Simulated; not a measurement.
**Energy of Ir along a strain of the cell**

System: Ir (2 atoms in the cell).
Method: DFT PBE, scalar-relativistic, plane waves, PAW, PAW set soft_1, no spin polarisation.

The 7 runs differ only in the geometry, by a strain of the cell at fixed fractional positions. Against run 4, the strain is εxx = η and εyy = η. The structure derives from a Materials Project entry.

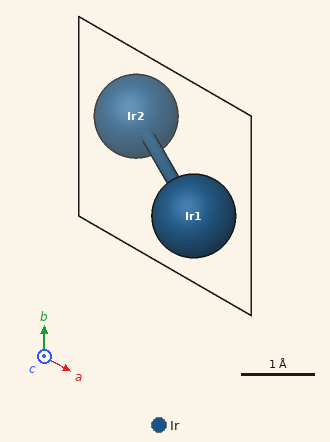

Figure 1. The structure of run 4 (ball-and-stick view of the cell of the calculation, along the c axis; atoms are numbered from 1 in the order of the input).

## Input of run 4
```yaml
crystal:
  lattice:
    - [2.7478111495, 0.0, 0.0]
    - [-1.3739055747, 2.3796742603, 0.0]
    - [0.0, 0.0, 4.6756]
  atoms:
    - { symbol: Ir, position: [0.6666666667, 0.3333333333, 0.75] }
    - { symbol: Ir, position: [0.3333333333, 0.6666666667, 0.25] }
basis:
  ecutwfc: 420
kpoints:
  mp_grid: { grid: [18, 18, 10] }
hamiltonian:
  xc: pbe
  pseudopotentials: { kind: paw, paw: { folder: soft_1 } }
scf:
  occupations: { method: gaussian, width: 0.15 }
output:
  forces: true
  stress: true
  eigenvalues: true
```

Command:
```bash
dft run input.yaml --threads 1 --pin off --max-ram 2048MiB --backend cpu --events-out ev --progress --plain --runs-dir out
```

Lattice vectors (Å) and fractional positions of run 4:
```
   2.747811    0.000000    0.000000
  -1.373906    2.379674    0.000000
   0.000000    0.000000    4.675600
Ir  0.666667  0.333333  0.750000
Ir  0.333333  0.666667  0.250000
```

Run 2 differs from it as follows:
```diff
-    - [2.7478111495, 0.0, 0.0]
-    - [-1.3739055747, 2.3796742603, 0.0]
+    - [2.6196, 0.0, 0.0]
+    - [-1.3098, 2.2686401478, 0.0]
```

## Results, with one run withheld

| run | strain parameter η (%) | free energy per atom, from the lowest run given (meV) | pressure (GPa) |
| --- | --- | --- | --- |
| 1 | −6.9987 | 322.66 | 50.24 |
| 2 | −4.6659 | ? | ? |
| 3 | −2.3332 | 0.00 | 1.46 |
| 4 | 0.0000 | 1.79 | −14.07 |
| 5 | 2.3324 | 77.79 | −25.40 |
| 6 | 4.6651 | 209.15 | −33.48 |
| 7 | 7.0015 | 381.58 | −39.05 |

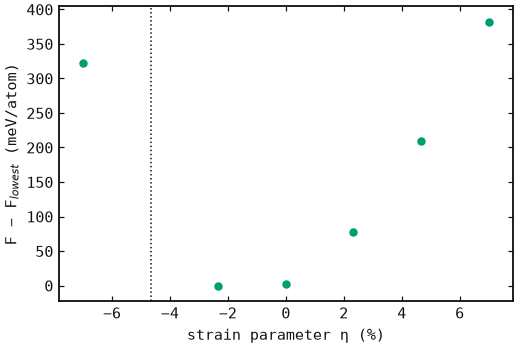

Figure 2. Free energy per atom of the runs given; the dotted line marks run 2.

Fit the runs given and predict run 2.

A cubic polynomial in the coordinate, fitted to the 6 runs given, misses them by at most 1.74 meV per atom. With x = η − 0.7778, it reads F = 18.199 + 28.375 x + 6.5279 x² − 0.27674 x³ (meV per atom). At run 2 it gives 101.82 meV per atom, and the run itself gives 96.86. The fit has its minimum at η = −1.1574 %. So low a polynomial doesn't follow these energies more closely.

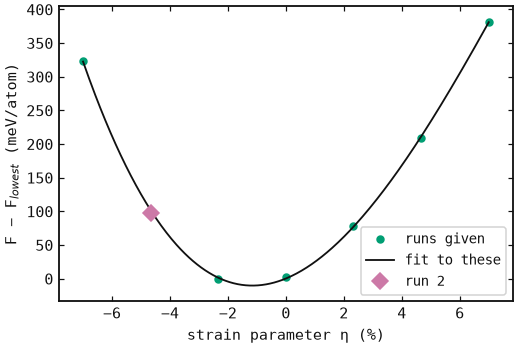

Figure 3. The fit and the withheld run.

## Output, shortened to warnings, some set-up lines, iterations and results (run 2)
```
Basis set: ecut = 420 eV, 549 PW (Γ), exchange–correlation on 36×36×64 points (8 copies of the dense FFT grid, shifted against one another)
Symmetry: 24 space group operations
k-points: 222 of 3240
Initial density: superposition of atomic densities (chi_scale 0.1, normalization cell)
[...]
SCF iter   1: F=—  HF=-23873.365027 eV  |F-HF|=—  |Δ(HF+E_count)|=         —  Δρ=4.38e-2  dr2=4.27e-1  ethr=3.10e-3  ⟨swp⟩=4.7  Hψ=18384  notcnv=0
SCF iter   2: F=—  HF=-23873.264101 eV  |F-HF|=—  |Δ(HF+E_count)|=   1.01e-1  Δρ=2.45e-2  dr2=1.27e-1  ethr=1.26e-3  ⟨swp⟩=2.0  Hψ=7148  notcnv=0  defer=25
SCF iter   3: F=—  HF=-23873.226651 eV  |F-HF|=—  |Δ(HF+E_count)|=   3.75e-2  Δρ=2.97e-3  dr2=8.51e-4  ethr=3.73e-4  ⟨swp⟩=2.0  Hψ=7369  notcnv=0  defer=25
SCF iter   4: F=—  HF=-23873.226985 eV  |F-HF|=—  |Δ(HF+E_count)|=   3.34e-4  Δρ=4.24e-4  dr2=4.17e-5  ethr=2.50e-6  ⟨swp⟩=2.6  Hψ=7885  notcnv=0  defer=25
SCF iter   5: F=—  HF=-23873.226970 eV  |F-HF|=—  |Δ(HF+E_count)|=   1.48e-5  Δρ=6.58e-5  dr2=5.06e-7  ethr=1.23e-7  ⟨swp⟩=2.1  Hψ=6928  notcnv=0  defer=25
SCF iter   6: F=-23873.226970 eV  HF=-23873.226970 eV  |F-HF|=3.97e-9  |Δ(HF+E_count)|=   1.06e-7  Δρ=1.07e-5  dr2=1.41e-8  ethr=2.94e-10  ⟨swp⟩=5.4  Hψ=19756  notcnv=0
SCF 1 converged in 6 iterations: F = -23873.226970 eV  dr2 = 1.41e-8
SCF converged after 6 iterations
Free energy (F): -23873.226970 eV
Harris-Foulkes:  -23873.226970 eV  (|F-HF|=3.97e-9)
Internal energy: -23873.201930 eV  (E = F + TS)
E sigma→0 (E₀):  -23873.214450 eV
Entropy (-TS):   -0.025040 eV (-12.520 meV/atom)
Fermi energy:    26.379172 eV
--- Per-component energies (eV) ---
  E_band       = -148.185583
  E_kinetic    = 1083.771474
  E_local      = -2166.565473  (includes V_loc(G=0)·N_el)
  E_nonlocal   = 380.438180
  E_hartree    = 815.505199
  E_xc         = -461.948262
  E_vxc        = -515.376013  (∫ρ·V_xc dr)
  E_paw        = -18530.736971  (= ΣΔE_a)
  E_vpaw       = -561.463705  (= ΣTr[D̂ρ^β])
  E_aug_tail   = 0.000719  (compensation charges beyond the density's cutoff)
  E_ewald      = -4993.666796
  E_smearing   = -0.025040  (= −TS)
  E_closure    = 0.000000  (closes the sum)
  Σ components = -23873.226970   (vs F -23873.226970, Δ=0.00e0)
--- Forces (eV/Å), atoms counted from 1 ---
  atom   1  Ir     0.00000000    -0.00000000     0.00000000
  atom   2  Ir     0.00000000     0.00000000     0.00000000
  max |Σ_I F_I| component: 4.63e-17 eV/Å
--- Stress (GPa, compression-positive) ---
       36.705029       0.000000       0.000000
       -0.000000      36.705029       0.000000
        0.000000       0.000000      -6.261119
  P = ⅓ Tr σ = 22.3830 GPa (223.830 kbar)
```

Notes: Spin–orbit coupling is left out, which matters for Ir.

Time and hardware: 7 timed runs behind this (PBE single point; inputs of 2 atoms) took 9.1 to 17 s of wall time each (median 10 s), on one thread of Arm Neoverse N1. The hosts were shared, so the times are rough. The program was a development build.
